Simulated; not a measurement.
# Where the states of 1H-MoSe₂ monolayer compressed by 1 % lie

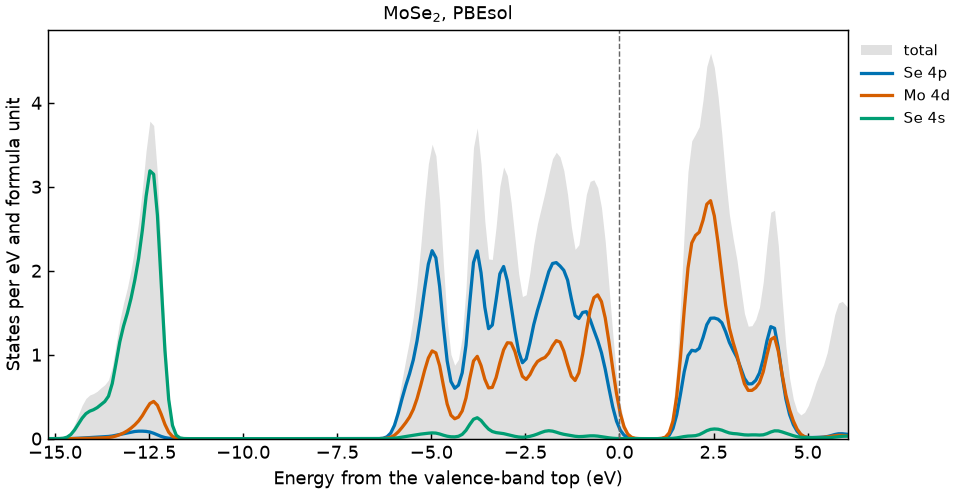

1H-MoSe₂ monolayer compressed by 1 %, with a = 3.259 Å in the plane. Computed with PBEsol (a plane-wave cutoff of 420 eV and 12 × 12 × 1 k-points). The curves are smoothed (Gaussian, σ = 0.15 eV). Zero is the top of the valence band. Much of the empty weight without a curve is what the projection leaves unassigned; the run counts them as Mo 5p, though other empty shells have a part in them.

At the top of the valence band, within 1 eV of its edge, the states are a mix of Mo 4d (54 %) and Se 4p (42 %). A gap of 1.6 eV follows; the lowest empty states (up to 1.5 eV above the edge) are mostly Mo 4d (60 %) with Se 4p (33 %). The filled states in the plot form two groups, 5.9 eV from each other: 14 electrons per formula unit between −6.1 and 0.0 eV (Se 4p leads) and 4 electrons per formula unit between −14.6 and −12.0 eV (Se 4s leads).

PBEsol as a rule gives too small a gap.

Run time: 8.4 s on 4 threads of Arm Neoverse V1, shared host (SCF, states at listed k-points and DOS, PBEsol, MoSe2, 3 atoms, k-mesh 12×12×1, cutoff 420 eV).
